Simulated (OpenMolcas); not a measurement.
**Multiconfigurational calculation, with input and output: V⁴⁺**

- system: V⁴⁺, among 4 point charges of −3 e at 2.02 Å, tetrahedron (Td), whose field is part of the energies.
- method: state-averaged CASSCF, active space 1 electron in the shell 3d, basis ANO-RCC-VDZP, DKH2 scalar Hamiltonian, spin-orbit coupling by RASSI with atomic mean-field integrals (OpenMolcas)

**Input**
```
&GATEWAY
Coord
1

V 0.0 0.0 0.0
Basis=ANO-RCC-VDZP
Group=NoSym
NoMove
AngMom=0.0 0.0 0.0
AMFI
XField
4 Angstrom 0
1.166248 1.166248 1.166248 -3.000000
1.166248 -1.166248 -1.166248 -3.000000
-1.166248 1.166248 -1.166248 -3.000000
-1.166248 -1.166248 1.166248 -3.000000
&SEWARD
&RASSCF
FileOrb=start.orb
Symmetry=1
Spin=2
nActEl=1 0 0
Inactive=9
Ras2=5
CIRoot=5 5 1
SDav=5
CIMx=300
Iter=120 100
PrWF=0.3
OrbListing=Nothing
MaxOrb=0
>>> COPY $Project.JobIph JOB001
&RASSI
NrOfJobIphs=1 5
1 2 3 4 5
IphNames
JOB001
EJob
SpinOrbit
DIPRint=1.0
SOCoupling=1000.0
Subsets=2
Property=9
'ANGMOM' 1 'ANGMOM' 2 'ANGMOM' 3 'MLTPL  1' 1 'MLTPL  1' 2 'MLTPL  1' 3
'AMFI' 1 'AMFI' 2 'AMFI' 3
SOProperty=3
'ANGMOM' 1 'ANGMOM' 2 'ANGMOM' 3
```

The file start.orb holds starting orbitals from an earlier step. A driver script formed the levels outside the program, from RASSI's spin-orbit matrix and the active-space energies, averaged over the components of each term or state.

Launched with:
```bash
OMP_NUM_THREADS=1 MOLCAS_MEM=1689 MOLCAS_PROJECT=a pymolcas a.inp > a.log  # once for each step of the input, in one work folder
```

**Output (extracts)**
```
--- SEWARD ---
Basis set label: V.ANO-RCC...5S4P2D1F.

      Electronic valence basis set:
      ------------------
      Associated Effective Charge  23.000000 au
      Associated Actual Charge     23.000000 au
      Nuclear Model: Point charge

      Shell  nPrim  nBasis  Cartesian Spherical Contaminant
         s      21       5        X
         p      15       4        X
         d      10       2                 X
         f       6       1                 X
                  Relativistic Douglas-Kroll-Hess integrals:
                    - DKH order of Hamiltonian: 2
                    - DKH order of Properties : 0
                  Atomic mean-field integrals
--- RASSCF ---
Wave function specifications:
      -----------------------------

      Number of closed shell electrons          18
      Number of electrons in active shells       1
      Max number of holes in RAS1 space          0
      Max nr of electrons in RAS3 space          0
      Number of inactive orbitals                9
      Number of active orbitals                  5
      Number of secondary orbitals              20
      Spin quantum number                      0.5
      State symmetry                             1
Orbital specifications:
      -----------------------

      Symmetry species                           1
                                                 a
      Frozen orbitals                            0
      Inactive orbitals                          9
      Active orbitals                            5
      RAS1 orbitals                              0
      RAS2 orbitals                              5
      RAS3 orbitals                              0
      Secondary orbitals                        20
      Deleted orbitals                           0
      Number of basis functions                 34
      Number of CSFs                             5
      Number of root(s) required                 5
      Iter CI   SX   CI       RASSCF       Energy    max ROT     max BLB   max BLB  Level Ln srch  Step   QN
          iter iter root      energy       change     param      element    value   shift minimum  type update
 Nr of preliminary CI iterations:   1
        1   1    8    0  -956.99065429    0.00E+00  -2.57E-01*   7  20 1 -5.29E-01*  0.50   0.00    SX    NO
        2   1    7    0  -957.25957900   -2.69E-01*  4.61E-02    4  21 1 -4.59E-02*  0.61   0.00    SX    NO
        3   1    6    0  -957.26462641   -5.05E-03*  9.82E-03    9  22 1  1.13E-02*  0.62   0.00    SX    NO
        4   1    6    0  -957.26489883   -2.72E-04* -2.37E-03    8  21 1  3.01E-03*  0.62   0.00    SX    NO
        5   1    5    0  -957.26492009   -2.13E-05* -1.08E-03    8  13 1  1.39E-03*  0.62   1.46    LS   YES
        6   1    6    0  -957.26492243   -2.34E-06* -1.73E-04    8  13 1  7.16E-04*  0.62   1.00    QN   YES
        7   1    5    0  -957.26492303   -6.04E-07* -1.29E-04    8  13 1  3.09E-04*  0.62   1.75    LS   YES
        8   1    4    0  -957.26492317   -1.35E-07*  4.04E-05    4  21 1 -5.67E-05   0.62   1.00    QN   YES
        9   1    4    0  -957.26492317   -2.21E-09   1.11E-05    5  22 1 -3.87E-06   0.62   1.22    QN   YES
      Convergence after  9 iterations
       10   1    4    0  -957.26492317   -1.10E-10   1.11E-05    5  22 1  1.30E-06   0.62   1.22    QN   YES
      Natural orbitals and occupation numbers for root  1
      sym 1:   0.000000   0.000000   1.000000   0.000000  -0.000000
      Natural orbitals and occupation numbers for root  2
      sym 1:   0.000000   0.000000   0.000000   0.000000   1.000000
      Natural orbitals and occupation numbers for root  3
      sym 1:   0.000000   0.000000   0.000000   1.000000   0.000000
::    RASSCF root number  1 Total energy:   -957.27112197
::    RASSCF root number  2 Total energy:   -957.27112197
::    RASSCF root number  3 Total energy:   -957.26079064
::    RASSCF root number  4 Total energy:   -957.26079064
::    RASSCF root number  5 Total energy:   -957.26079064
--- RASSI ---
SPIN-FREE ENERGIES:
  (Shifted by EMIN (a.u.) =       -957.2711219724)

 SF State       Relative EMIN(au)   Rel lowest level(eV)    D:o, cm**(-1)      L_eff

     1             0.0000000000        0.0000000000              0.0000         2.0
     2             0.0000000000        0.0000000000              0.0000         2.0
     3             0.0103313372        0.2811300059           2267.4664         2.0
     4             0.0103313372        0.2811300059           2267.4664         2.0
     5             0.0103313372        0.2811300059           2267.4664         2.0
     Dipole printing threshold changed to   1.00000000E+00

++ Dipole transition strengths (spin-free states):
   -----------------------------------------------
     for osc. strength at least  1.00000000E+00

  ( Max oscillator strength is only    4.6935755456965939E-008 )
--
Eigenvalues of complex Hamiltonian:
   -----------------------------------
  (Shifted by EMIN (a.u.) =       -957.2711219724)

 SO State       Relative EMIN(au)   Rel lowest level(eV)    D:o, cm**(-1)     J-value

     1            -0.0001762589        0.0000000000              0.0000         1.3
     2            -0.0001762589        0.0000000000              0.0000         1.4
     3            -0.0001762589        0.0000000000              0.0000         1.9
     4            -0.0001762589        0.0000000000              0.0000         1.7
     5             0.0099745225        0.2762168347           2227.8390         1.1
     6             0.0099745225        0.2762168347           2227.8390         1.1
     7             0.0099745225        0.2762168347           2227.8390         2.0
     8             0.0099745225        0.2762168347           2227.8390         2.0
     9             0.0113974842        0.3149375952           2540.1430         2.0
    10             0.0113974842        0.3149375952           2540.1430         2.0
Weights of the five most important spin-orbit-free states for each spin-orbit state.

 SO State  Total energy (au)           Spin-free states, spin, and weights
 -------------------------------------------------------------------------------------------------------
    1        -0.000176       2 0.5  0.9171    1 0.5  0.0655    5 0.5  0.0098    4 0.5  0.0073    3 0.5  0.0002
    2        -0.000176       2 0.5  0.9405    1 0.5  0.0421    4 0.5  0.0088    5 0.5  0.0078    3 0.5  0.0008
    3        -0.000176       1 0.5  0.9171    2 0.5  0.0655    3 0.5  0.0113    4 0.5  0.0043    5 0.5  0.0017
    4        -0.000176       1 0.5  0.9405    2 0.5  0.0421    3 0.5  0.0108    5 0.5  0.0038    4 0.5  0.0028
    5         0.009975       5 0.5  0.6551    3 0.5  0.1647    4 0.5  0.1629    2 0.5  0.0141    1 0.5  0.0033
    6         0.009975       5 0.5  0.6551    3 0.5  0.1646    4 0.5  0.1630    2 0.5  0.0141    1 0.5  0.0033
    7         0.009975       4 0.5  0.4921    3 0.5  0.4905    1 0.5  0.0141    2 0.5  0.0033    5 0.5  0.0000
    8         0.009975       4 0.5  0.4922    3 0.5  0.4904    1 0.5  0.0141    2 0.5  0.0033    5 0.5  0.0000
    9         0.011397       5 0.5  0.3333    4 0.5  0.3333    3 0.5  0.3333    2 0.5  0.0000    1 0.5  0.0000
   10         0.011397       5 0.5  0.3333    4 0.5  0.3333    3 0.5  0.3333    2 0.5  0.0000    1 0.5  0.0000
 -------------------------------------------------------------------------------------------------------
```

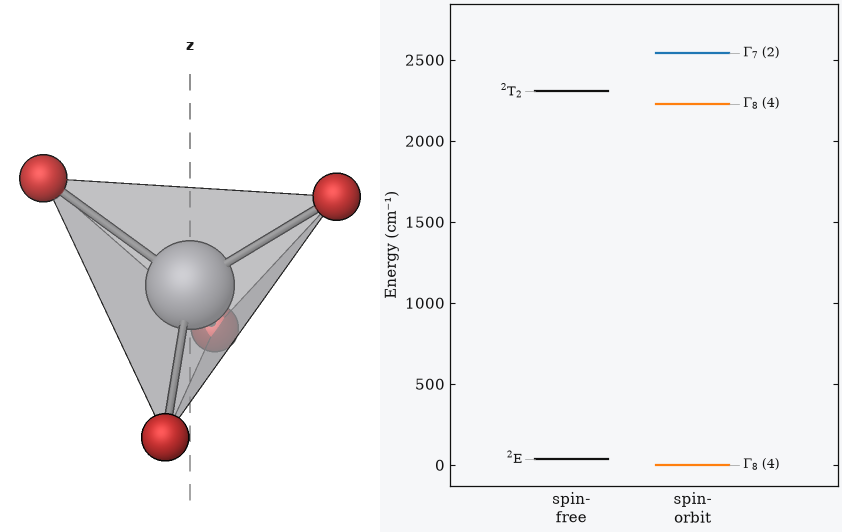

**Figure 1.** V⁴⁺ (3d) among 4 point charges of −3 e at 2.02 Å, arranged as: tetrahedron (Td), with its levels. Labels give the representation in O, Td, D4 or D3 as the site allows (double group for half-integer spin) where it could be assigned and, in brackets, the degeneracy; spin-free states, where drawn, share the zero of the spin-orbit levels. The ground level is Γ₈, 4-fold degenerate, 100 % from states of spin multiplicity 2. The next level lies at 2,230 cm⁻¹ (Γ₈). The lowest spin-free state is ²E, from the free-ion D term; of the same spin there follows at 2,270 cm⁻¹ (²T₂) above it. A ligand-field fit to the spin-free states gives |10Dq| = 2,270 cm⁻¹.

**Summary**

```
                                 quantity                                                                 value
                                  outcome                                                             converged
      energy of the lowest spin-free term                                                    −957.27112 hartree
    energy of the lowest spin-orbit level                                                    −957.27130 hartree
largest spread among components of a term                                                              0.0 cm⁻¹
                                 hardware  1 thread of Arm Neoverse V1, 24 GiB of memory available, shared host
                                wall time                                                                 1.6 s
                              peak memory                                                              0.35 GiB
```

**Notes**

To bear in mind: point charges lack covalency, field too small at true ligand charges.
